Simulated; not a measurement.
**V_P-Be_B in BP (F-43m), charge +2**

Aim: the structure, spin and electronic states of V_P-Be_B in BP (F-43m) with charge +2. The model is a cell of 54 host atoms with 1 site emptied and Be put on another atom's site.

Calculated with an electronic-structure code; plane-wave PAW DFT, r2SCAN; relaxation and single points of a defect supercell at fixed charge in a uniform background.

### 1. Starting point

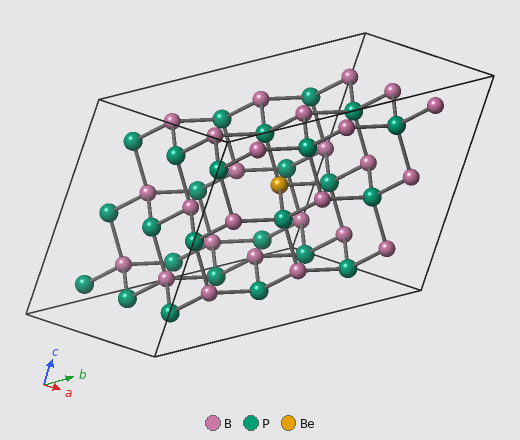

Start, viewed slightly off an axis; boron pink, phosphorus teal, beryllium orange.

The cell holds 53 atoms: 26 B, 26 P and 1 Be. Cell: a = 9.623 Å, b = 9.623 Å, c = 9.623 Å, α = 60.0°, β = 60.0°, γ = 60.0°. It derives from BP (space group F-43m). Nearest the centre at fractional (0.292, 0.625, 0.625): Be34 at 0.98 Å, P15 at 2.47 Å, P11 at 2.47 Å, P27 at 2.47 Å, B16 at 2.47 Å, B28 at 2.47 Å, B32 at 2.47 Å, B5 at 3.35 Å. The cell carries charge +2.

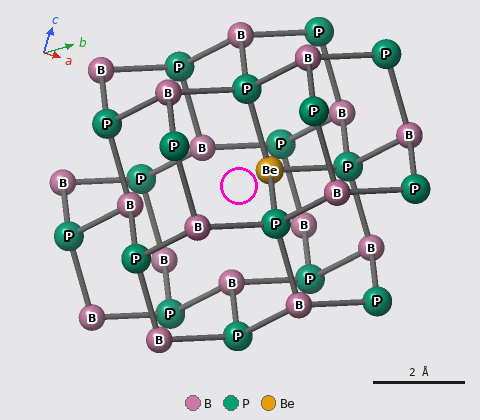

The atoms within 5 Å of the centre. A ring marks the centre wherever it is empty.

Known beforehand: the electronic dielectric constant, 9.31, and the static one, 9.42, computed on the host (DFPT, PBEsol, on the r2SCAN cell), and a cell off the functional's own equilibrium shifts the ionic part.

The cell's shortest repeat is 9.6 Å.

The total moment is held at 2 μB.

### 2. Relaxation, r2SCAN

Each atom starts 0.05 Å or so off its site in a random direction: a symmetric start keeps its symmetry, and would miss off-centre moves and Jahn–Teller distortions. Forces are taken on a 2×2×2 shifted mesh. The cell holds 2 electrons fewer than the neutral one, with a uniform background that keeps it neutral on the whole. The moment is locked at 2 μB to get this spin state; other moments, where tried, are runs of their own.

Input file qp2_M2.relax/input.yaml:

```yaml
crystal:
  lattice:
    - [0.0, 6.80455623, 6.80455623]
    - [6.80455623, 0.0, 6.80455623]
    - [6.80455623, 6.80455623, 0.0]
  atoms:
    - { symbol: B, position: [0.0, 0.0, 0.0] }
    - { symbol: P, position: [0.25, 0.25, 0.25] }
    - { symbol: B, position: [0.0, 0.0, 0.33333333] }
    - { symbol: P, position: [0.25, 0.25, 0.58333333] }
    - { symbol: B, position: [0.0, 0.0, 0.66666667] }
    - { symbol: P, position: [0.25, 0.25, 0.91666667] }
    - { symbol: B, position: [0.0, 0.33333333, 0.0] }
    - { symbol: P, position: [0.25, 0.58333333, 0.25] }
    - { symbol: B, position: [0.0, 0.33333333, 0.33333333] }
    - { symbol: B, position: [0.0, 0.33333333, 0.66666667] }
    - { symbol: P, position: [0.25, 0.58333333, 0.91666667] }
    - { symbol: B, position: [0.0, 0.66666667, 0.0] }
    - { symbol: P, position: [0.25, 0.91666667, 0.25] }
    - { symbol: B, position: [0.0, 0.66666667, 0.33333333] }
    - { symbol: P, position: [0.25, 0.91666667, 0.58333333] }
    - { symbol: B, position: [0.0, 0.66666667, 0.66666667] }
    - { symbol: P, position: [0.25, 0.91666667, 0.91666667] }
    - { symbol: B, position: [0.33333333, 0.0, 0.0] }
    - { symbol: P, position: [0.58333333, 0.25, 0.25] }
    - { symbol: B, position: [0.33333333, 0.0, 0.33333333] }
    - { symbol: P, position: [0.58333333, 0.25, 0.58333333] }
    - { symbol: B, position: [0.33333333, 0.0, 0.66666667] }
    - { symbol: P, position: [0.58333333, 0.25, 0.91666667] }
    - { symbol: B, position: [0.33333333, 0.33333333, 0.0] }
    - { symbol: P, position: [0.58333333, 0.58333333, 0.25] }
    - { symbol: B, position: [0.33333333, 0.33333333, 0.33333333] }
    - { symbol: P, position: [0.58333333, 0.58333333, 0.58333333] }
    - { symbol: B, position: [0.33333333, 0.33333333, 0.66666667] }
    - { symbol: P, position: [0.58333333, 0.58333333, 0.91666667] }
    - { symbol: B, position: [0.33333333, 0.66666667, 0.0] }
    - { symbol: P, position: [0.58333333, 0.91666667, 0.25] }
    - { symbol: B, position: [0.33333333, 0.66666667, 0.33333333] }
    - { symbol: P, position: [0.58333333, 0.91666667, 0.58333333] }
    - { symbol: Be, position: [0.33333333, 0.66666667, 0.66666667] }
    - { symbol: P, position: [0.58333333, 0.91666667, 0.91666667] }
    - { symbol: B, position: [0.66666667, 0.0, 0.0] }
    - { symbol: P, position: [0.91666667, 0.25, 0.25] }
    - { symbol: B, position: [0.66666667, 0.0, 0.33333333] }
    - { symbol: P, position: [0.91666667, 0.25, 0.58333333] }
    - { symbol: B, position: [0.66666667, 0.0, 0.66666667] }
    - { symbol: P, position: [0.91666667, 0.25, 0.91666667] }
    - { symbol: B, position: [0.66666667, 0.33333333, 0.0] }
    - { symbol: P, position: [0.91666667, 0.58333333, 0.25] }
    - { symbol: B, position: [0.66666667, 0.33333333, 0.33333333] }
    - { symbol: P, position: [0.91666667, 0.58333333, 0.58333333] }
    - { symbol: B, position: [0.66666667, 0.33333333, 0.66666667] }
    - { symbol: P, position: [0.91666667, 0.58333333, 0.91666667] }
    - { symbol: B, position: [0.66666667, 0.66666667, 0.0] }
    - { symbol: P, position: [0.91666667, 0.91666667, 0.25] }
    - { symbol: B, position: [0.66666667, 0.66666667, 0.33333333] }
    - { symbol: P, position: [0.91666667, 0.91666667, 0.58333333] }
    - { symbol: B, position: [0.66666667, 0.66666667, 0.66666667] }
    - { symbol: P, position: [0.91666667, 0.91666667, 0.91666667] }
  host:
    repeats: [3, 3, 3]
    atoms:
      - { symbol: B, position: [0.0, 0.0, 0.0] }
      - { symbol: P, position: [0.75, 0.75, 0.75] }
total_charge: 2
basis:
  ecutwfc: 500
  xc_grid: 2
hamiltonian:
  xc: r2scan
  pseudopotentials: { kind: paw, paw: { folder: soft_1 } }
kpoints:
  mp_grid: { grid: [2, 2, 2], shift: [0.5, 0.5, 0.5] }
magnetization:
  spin_polarized: true
  initial_magnetization: 2
  spin_locking: { lock_magnetization: hard }
scf:
  occupations: { method: fixed }
  max_iter: 60
output:
  forces: true
  charged_corrections:
    epsilon: 9.31
    static_epsilon: 9.42
    defect_position: [0.291667, 0.625, 0.625]
relax:
  f_tol: 0.02
  max_steps: 80
  random_displacement: { amplitude: 0.05, seed: 6927 }
checkpoint:
  write: "../qp2_M2.relax.run"
  compress: false
  write_wavefunctions: true
  write_every: 100000
```

Started as:

```sh
> dft run input.yaml --threads 4 --pin off --max-ram 7536MiB --backend cpu --events-out ev --progress --plain --runs-dir out
```

Numbers of over 12 decimals in the logs are rounded to 6 here.

The log of the run:

```text
[... repeated set-up lines and file paths are left out, and long positions are rounded to six places ...]
Warning: This run holds its total moment fixed (magnetization.spin_locking.lock_magnetization: hard) and mixes its density by anderson or broyden (scf.mixing.algorithm, typed or taken by auto). [...]
Engine: dft, aarch64-unknown-linux-gnu
Pseudopotentials: kind: paw
Pseudopotential: B, paw, valence charge 3, recommended cutoff 500 eV (meta_gga), soft_1/B.paw
Pseudopotential: P, paw, valence charge 5, recommended cutoff 500 eV (meta_gga), soft_1/P.paw
Pseudopotential: Be, paw, valence charge 2, recommended cutoff 500 eV (meta_gga), soft_1/Be.paw
Functional definition: r2SCAN
  parameter k0 = 0.174
  parameter k1 = 0.065
  parameter a1 = 4.9479
  exchange = r2scan_x(k0 = k0, k1 = k1, a1 = a1)
  correlation = r2scan_c
Crystal: 53 atoms, lattice volume = 630.129 Å³
Basis set: ecut = 500 eV, 16049 PW (Γ), exchange–correlation on 144×144×144 points (8 copies of the dense FFT grid, shifted against one another)
Bands: 158, of which v1, the nominal top of the filled ones, is band 104 counted from 1 (103 counted from 0)
Symmetry: 1 space group operations
k-points: 4 of 8 (time reversal used)
Non-local potential: B, projectors of the file, l = 0: 2, l = 1: 2, l = 2: 1
Non-local potential: P, projectors of the file, l = 0: 2, l = 1: 2, l = 2: 1
Non-local potential: Be, projectors of the file, l = 0: 2, l = 1: 2, l = 2: 1
PAW form: soft (Blöchl's): semilocal exchange-correlation on the pseudo side does not see the compensation charge
PAW frozen core: B, regenerated for the run's functional (the file was generated under x = pbe(κ = 0.804, μ = 0.219515), c = pbe(β = 0.066725))
PAW frozen core: P, regenerated for the run's functional (the file was generated under x = pbe(κ = 0.804, μ = 0.219515), c = pbe(β = 0.066725))
PAW frozen core: Be, regenerated for the run's functional (the file was generated under x = pbe(κ = 0.804, μ = 0.219515), c = pbe(β = 0.066725))
PAW one-centre angular grid: B, 302 points (default); XC on 223 of its mesh's 2233 points in the sphere
PAW one-centre angular grid: P, 302 points (default); XC on 160 Gauss nodes
PAW one-centre angular grid: Be, 302 points (default); XC on 224 Gauss nodes
Initial density: superposition of atomic densities (chi_scale 0.1, normalization cell, long waves kept (reshape's long-wave potential 0.06 eV rms))
Starting moments: Σ|m| = 2 μB on 53 of 53 sites
Initial wavefunctions: pseudopotential atomic-orbital guess
Functional: x = r2scan, c = r2scan; τ floored in thin density (d = 2e-4 eV/Å³)
SCF iter   1: F=—  HF=-23947.242964 eV  |F-HF|=—  |Δ(HF+E_count)|=         —  Δρ=4.18e-2 (↑4.18e-2 ↓4.10e-2)  dr2=4.75e1  dr2_τ=1.24e0  dr2_m=2.18e-2  M=2.000 μB ∫|m|=2.001 μB  β_m=1.20  ethr=3.10e-3  ⟨swp⟩=5.0  Hψ=4782  notcnv=0  defer=404
preconditioner: auto → Resta (q_TF=auto, 2.268 Å⁻¹)  ε∞=4.5  [insulator: Δε(μ)=0.123 eV  Ē_g=11.477 eV  n_scr=136 (ndim 8)  ℏωp=21.3 eV  f_vac=0.000  ε∞_Penn≈4.5]
spin=Collinear: Resta preconditioning applied to the charge; magnetization (m = ρ↑ − ρ↓) channel mixes plain (no charge-response kernel on spin).
SCF iter   2: F=—  HF=-23941.083735 eV  |F-HF|=—  |Δ(HF+E_count)|=    6.16e0  Δρ=2.90e-2 (↑2.90e-2 ↓2.88e-2)  dr2=2.17e1  dr2_τ=4.49e-2  dr2_m=5.19e-4  M=2.000 μB ∫|m|=2.074 μB  β_m=1.20  ethr=3.10e-3  ⟨swp⟩=2.4  Hψ=1940  notcnv=0  defer=413  κ⁻¹=1.0e0(r=1)
SCF iter   3: F=—  HF=-23937.960000 eV  |F-HF|=—  |Δ(HF+E_count)|=    3.12e0  Δρ=9.94e-3 (↑9.82e-3 ↓9.94e-3)  dr2=2.37e0  dr2_τ=8.39e-3  dr2_m=8.86e-4  M=2.000 μB ∫|m|=2.119 μB  β_m=1.20  ethr=3.10e-3  ⟨swp⟩=2.9  Hψ=1734  notcnv=0  defer=416  κ⁻¹=5.7e-2(r=2)
SCF iter   4: F=—  HF=-23937.876426 eV  |F-HF|=—  |Δ(HF+E_count)|=   8.36e-2  Δρ=4.92e-3 (↑4.92e-3 ↓4.92e-3)  dr2=6.99e-1  dr2_τ=1.81e-3  dr2_m=1.29e-4  M=2.000 μB ∫|m|=2.071 μB  β_m=1.20  ethr=1.14e-3  ⟨swp⟩=2.2  Hψ=1167  notcnv=0  defer=416  κ⁻¹=8.3e-3(r=3)
SCF iter   5: F=—  HF=-23937.855593 eV  |F-HF|=—  |Δ(HF+E_count)|=   2.08e-2  Δρ=1.23e-3 (↑1.05e-3 ↓1.23e-3)  dr2=3.91e-2  dr2_τ=4.19e-4  dr2_m=3.71e-4  M=2.000 μB ∫|m|=2.046 μB  β_m=1.20  ethr=3.36e-4  ⟨swp⟩=2.5  Hψ=1478  notcnv=0  defer=416  κ⁻¹=1.9e-4(r=4)
SCF iter   6: F=—  HF=-23937.858646 eV  |F-HF|=—  |Δ(HF+E_count)|=   3.05e-3  Δρ=8.60e-4 (↑8.40e-4 ↓8.60e-4)  dr2=1.60e-2  dr2_τ=1.41e-4  dr2_m=1.67e-5  M=2.000 μB ∫|m|=2.063 μB  β_m=1.20  ethr=1.88e-5  ⟨swp⟩=2.8  Hψ=1609  notcnv=0  defer=416  κ⁻¹=1.9e-4(r=5)
SCF iter   7: F=—  HF=-23937.863834 eV  |F-HF|=—  |Δ(HF+E_count)|=   5.19e-3  Δρ=3.13e-4 (↑3.01e-4 ↓3.13e-4)  dr2=2.05e-3  dr2_τ=2.77e-5  dr2_m=2.89e-5  M=2.000 μB ∫|m|=2.075 μB  β_m=1.20  ethr=7.69e-6  ⟨swp⟩=2.8  Hψ=1625  notcnv=0  defer=416  κ⁻¹=1.5e-5(r=6)
SCF iter   8: F=—  HF=-23937.864187 eV  |F-HF|=—  |Δ(HF+E_count)|=   3.53e-4  Δρ=2.20e-4 (↑2.20e-4 ↓2.17e-4)  dr2=8.44e-4  dr2_τ=8.97e-6  dr2_m=4.76e-6  M=2.000 μB ∫|m|=2.070 μB  β_m=1.20  ethr=9.86e-7  ⟨swp⟩=2.0  Hψ=1690  notcnv=0  defer=416  κ⁻¹=9.0e-6(r=7)
SCF iter   9: F=—  HF=-23937.864644 eV  |F-HF|=—  |Δ(HF+E_count)|=   4.56e-4  Δρ=3.56e-5 (↑3.56e-5 ↓2.83e-5)  dr2=2.23e-5  dr2_τ=3.36e-7  dr2_m=1.53e-6  M=2.000 μB ∫|m|=2.068 μB  β_m=1.20  ethr=4.06e-7  ⟨swp⟩=2.0  Hψ=1674  notcnv=0  defer=416  κ⁻¹=5.3e-7(r=8)
SCF iter  10: F=—  HF=-23937.864660 eV  |F-HF|=—  |Δ(HF+E_count)|=   1.65e-5  Δρ=1.94e-5 (↑1.94e-5 ↓1.82e-5)  dr2=1.08e-5  dr2_τ=1.12e-7  dr2_m=9.56e-8  M=2.000 μB ∫|m|=2.068 μB  β_m=1.20  ethr=4.81e-9  ⟨swp⟩=5.1  Hψ=3687  notcnv=0  κ⁻¹=2.9e-7(r=8)
SCF iter  11: F=—  HF=-23937.864660 eV  |F-HF|=—  |Δ(HF+E_count)|=   5.45e-8  Δρ=1.04e-5 (↑9.12e-6 ↓1.04e-5)  dr2=2.34e-6  dr2_τ=2.59e-8  dr2_m=4.35e-8  M=2.000 μB ∫|m|=2.068 μB  β_m=1.20  ethr=4.81e-9  ⟨swp⟩=4.6  Hψ=3283  notcnv=0  κ⁻¹=1.0e-6(r=8)
SCF iter  12: F=-23937.864662 eV  HF=-23937.864661 eV  |F-HF|=3.32e-7  |Δ(HF+E_count)|=   1.36e-6  Δρ=4.33e-6 (↑4.33e-6 ↓4.23e-6)  dr2=6.03e-7  dr2_τ=6.05e-9  dr2_m=7.06e-9  M=2.000 μB ∫|m|=2.068 μB  ethr=1.13e-9  ⟨swp⟩=4.0  Hψ=2737  notcnv=0
SCF 1 converged in 12 iterations: F = -23937.864662 eV  dr2 = 6.03e-7
  greatest PAW one-centre occupation: 0.772 electrons in one spin orbital (limit 2), on the P atom at site 10 (counted from 0), in its partial waves of l = 0
relax step   1: F+E_penalty+E_count = -23937.86466172 eV  Δ(F+E_penalty+E_count) = +0.000e0 eV  max|allowed force component| = 2.246e0 eV/Å  Δτ_max = 0.0000 Å  (12 SCF iters, dr2 threshold 1.00e-5 eV, accepted)
[... the SCF cycles and remarks between the steps are left out from here to the last step ...]
relax step   2: F+E_penalty+E_count = -23939.47784507 eV  Δ(F+E_penalty+E_count) = -1.613e0 eV  max|allowed force component| = 8.843e-1 eV/Å  Δτ_max = 0.1797 Å  (8 SCF iters, dr2 threshold 1.00e-4 eV, accepted)
relax step   3: F+E_penalty+E_count = -23939.90285819 eV  Δ(F+E_penalty+E_count) = -4.250e-1 eV  max|allowed force component| = 1.319e-1 eV/Å  Δτ_max = 0.0987 Å  (8 SCF iters, dr2 threshold 4.89e-5 eV, accepted)
relax step   4: F+E_penalty+E_count = -23939.90301006 eV  Δ(F+E_penalty+E_count) = -1.519e-4 eV  max|allowed force component| = 1.302e-1 eV/Å  Δτ_max = 0.0299 Å  (9 SCF iters, dr2 threshold 1.09e-6 eV, accepted)
relax step   5: F+E_penalty+E_count = -23939.91304270 eV  Δ(F+E_penalty+E_count) = -1.003e-2 eV  max|allowed force component| = 7.569e-3 eV/Å  Δτ_max = 0.0179 Å  (8 SCF iters, dr2 threshold 1.06e-6 eV, accepted)
iter 1 solved again at ethr=2.16e-11 eV; its pass at ethr=3.10e-3 eV (dr2=4.49e-8 eV) is discarded
SCF iter   1: F=—  HF=-23939.913043 eV  |F-HF|=—  |Δ(HF+E_count)|=         —  Δρ=1.30e-6 (↑1.30e-6 ↓1.15e-6)  dr2=4.49e-8  dr2_τ=2.48e-10  dr2_m=9.07e-10  M=2.000 μB ∫|m|=2.094 μB  β_m=1.20  ethr=2.16e-11  ⟨swp⟩=1.0  Hψ=2984  notcnv=0  defer=416
SCF iter   2: F=-23939.913043 eV  HF=-23939.913043 eV  |F-HF|=1.44e-8  |Δ(HF+E_count)|=   1.40e-8  Δρ=9.38e-7 (↑9.38e-7 ↓8.69e-7)  dr2=2.66e-8  dr2_τ=6.74e-11  dr2_m=7.31e-11  M=2.000 μB ∫|m|=2.094 μB  ethr=2.16e-11  ⟨swp⟩=1.6  Hψ=3021  notcnv=0
SCF 6 converged in 2 iterations: F = -23939.913043 eV  dr2 = 2.66e-8
relax step   6: F+E_penalty+E_count = -23939.91304271 eV  Δ(F+E_penalty+E_count) = -7.687e-9 eV  max|allowed force component| = 7.561e-3 eV/Å  Δτ_max = 0.0000 Å  (2 SCF iters, accepted)
NSCF: frozen V_eff on 4 k-points
the band table was solved once a step of the walk had ended and its energy, with any forces and stress, was formed, with the checks that follow a solve (7985 applications of the Hamiltonian). They found nothing against the state; [...]
iter 1 solved again at ethr=1.28e-11 eV; its pass at ethr=3.10e-3 eV (dr2=2.66e-8 eV) is discarded
SCF iter   1: F=—  HF=-23939.913043 eV  |F-HF|=—  |Δ(HF+E_count)|=         —  Δρ=9.38e-7 (↑9.38e-7 ↓8.68e-7)  dr2=2.65e-8  dr2_τ=6.74e-11  dr2_m=7.55e-11  M=2.000 μB ∫|m|=2.094 μB  β_m=1.20  ethr=1.28e-11  ⟨swp⟩=1.0  Hψ=3520  notcnv=0
SCF iter   2: F=-23939.913043 eV  HF=-23939.913043 eV  |F-HF|=1.07e-8  |Δ(HF+E_count)|=   7.22e-9  Δρ=7.17e-7 (↑7.17e-7 ↓6.93e-7)  dr2=1.63e-8  dr2_τ=3.93e-11  dr2_m=7.12e-12  M=2.000 μB ∫|m|=2.094 μB  ethr=1.28e-11  ⟨swp⟩=2.6  Hψ=2133  notcnv=0
SCF 7 converged in 2 iterations: F = -23939.913043 eV  dr2 = 1.63e-8
NSCF: frozen V_eff on 4 k-points
the band table was solved once a step of the walk had ended and its energy, with any forces and stress, was formed, with the checks that follow a solve (4868 applications of the Hamiltonian). They found nothing against the state; [...]
SCF converged after 2 iterations
Stability not checked: this state was not tested for a lower state beside it, because the mixer in use, unlike msr1, does not test its closes by its own steps (another_mixer; see scf.mixing.algorithm and scf.lower_state_search)
Magnetization: 2.0000 μB (105.0000 up, 103.0000 down)
Absolute magnetization: 2.0955 μB (∫|ρ↑−ρ↓|, with the PAW one-centre terms)
Spin contamination: 0.0107 ħ² per cell (⟨S²⟩ above its minimum at these occupations)
Per-site moments (μB) at R_I (Å): [(0.00731071, 0.806776), (0.020158, 0.806115), (0.00778253, 0.805366), [... 50 left out ...]
Free energy (F): -23939.913043 eV
Harris-Foulkes:  -23939.913043 eV  (|F-HF|=1.07e-8)
Internal energy: -23939.913043 eV  (E = F + TS)
E sigma→0 (E₀):  -23939.913043 eV
Fermi energy:    8.429007 (↑ 8.495985, ↓ 8.142264) eV
--- Per-component energies (eV) ---
  E_band       = 419.162988
  E_kinetic    = 3114.091421
  E_local      = -1904.206930  (includes V_loc(G=0)·N_el)
  E_nonlocal   = 1014.265032
  E_hartree    = 576.395046
  E_xc         = -2632.598845
  E_vxc        = -2819.528789  (∫ρ·V_xc dr)
  E_paw        = -16845.517821  (= ΣΔE_a)
  E_vpaw       = -266.114744  (= ΣTr[D̂ρ^β])
  E_aug_tail   = 0.000007  (compensation charges beyond the density's cutoff)
  E_vtau       = 127.867699  (kinetic-family band-sum trace: ∫τ·v_τ [+ j·A + Jᵃ·Aᵃ] dr)
  E_ewald      = -7259.487529
  E_core_change = -2.853423  (= ΣΔE_core)
  E_smearing   = -0.000000  (= −TS)
  E_closure    = 0.000000  (closes the sum)
  E_deformation_potential = 31.726872  (in the stress; not in F)
  Σ components = -23939.913043   (vs F -23939.913043, Δ=0.00e0)
--- Forces (eV/Å), atoms counted from 1 ---
  atom   1  B     -0.00075412     0.00137788    -0.00070899
  atom   2  P     -0.00147988    -0.00244917    -0.00041892
  [... 2 atoms left out ...]
  atom   5  B      0.00021763     0.00316400    -0.00227951
  [... 5 atoms left out ...]
  atom  11  P      0.00126276     0.00194407     0.00178125
  atom  12  B     -0.00003274    -0.00138268    -0.00039008
  [... 2 atoms left out ...]
  atom  15  P     -0.00108083    -0.00389101     0.00355665
  atom  16  B      0.00292744     0.00075523     0.00260398
  [... 3 atoms left out ...]
  atom  20  B     -0.00272874     0.00341796    -0.00196675
  [... 6 atoms left out ...]
  atom  27  P      0.00184238    -0.00021408     0.00176089
  atom  28  B     -0.00049907     0.00401194     0.00063029
  [... 3 atoms left out ...]
  atom  32  B      0.00040818    -0.00042886     0.00627254
  [... 1 atom left out ...]
  atom  34  Be    -0.00603519    -0.00272407    -0.00750938
  [... 19 atoms left out ...]
  max |Σ_I F_I| component: 4.57e-3 eV/Å
--- Charged-cell corrections in eV (Makov–Payne, q = +2.000 e, ε = 9.420) ---
  F (periodic)     = -23939.913043  (uncorrected; the corrections below are reported, never added to it)
  E_corr1          = +1.029977  (monopole, q²α_M/2εL)
  F Makov-Payne    = -23938.883066  (F + E_corr1; no measured alignment; for a localised charge, not one spread in a band: unchecked)
  no potential alignment in this run, which stands beside a crystal: run the host's input off dft write-host-input, and read the two finished runs by dft place-levels (neither reads a slab, a wire or a sheet, whose cell leaves a vacuum)
--- Band table (eV; the first three rows and the last of 8) ---
  k-point 0 ↑: bands = ["-7.2152", "-6.2086", "-5.6290", "-5.6289", [... 150 left out ...] "14.9245", "15.2300", "15.4729", "15.4731"]
  k-point 1 ↑: bands = ["-6.8930", "-6.5306", "-6.1984", "-5.9417", [... 150 left out ...] "15.2146", "15.2726", "15.3213", "15.3344"]
  [... further k-points left out ...]
--- Relaxed structure (6 steps of the walk, 6 accepted, 0 SCFs on fresh bases) ---
  F+E_penalty+E_count = -23939.91304271 eV   max|allowed force component| = 7.561e-3 eV/Å
  atoms:
    - { symbol: B, position: [0.000526, -0.001372, 0.000292] }
    - { symbol: P, position: [0.250751, 0.249610, 0.251323] }
    [... 2 atoms left out ...]
    - { symbol: B, position: [-0.001307, 0.000860, 0.667615] }
    [... 5 atoms left out ...]
    - { symbol: P, position: [0.246182, 0.577634, 0.925762] }
    - { symbol: B, position: [-0.001304, 0.665931, 0.002536] }
    [... 2 atoms left out ...]
    - { symbol: P, position: [0.246182, 0.924099, 0.579350] }
    - { symbol: B, position: [-0.028444, 0.675929, 0.677636] }
    [... 3 atoms left out ...]
    - { symbol: B, position: [0.334463, 0.000869, 0.331836] }
    [... 6 atoms left out ...]
    - { symbol: P, position: [0.592677, 0.577624, 0.579338] }
    - { symbol: B, position: [0.344450, 0.303078, 0.677621] }
    [... 3 atoms left out ...]
    - { symbol: B, position: [0.344434, 0.675885, 0.304821] }
    [... 1 atom left out ...]
    - { symbol: Be, position: [0.329316, 0.660786, 0.662385] }
    [... 19 atoms left out ...]
```

Run time: 6.6 min. Hardware: 4 threads of Arm Neoverse V1, shared host; peak memory 3.5 GiB; 26 min of CPU time.

(Continued in part 2 of 2.)

[Logs are printed without paths, hosts, clocks, repeated set-up lines and the standing remarks that a program may print on its own settings, such as how far it seeks lower states.]

[Hosts, paths, dates, database ids (printed as entryN), source tags and the programs' standing remarks are cut or masked in the printed files.]

[A defect's name tells the site on which it was built; relaxed atoms can leave that site.]

[For some hosts the program warned that the k-mesh of the response run may be too coarse for force constants and the static dielectric constant; such warnings are not shown here.]
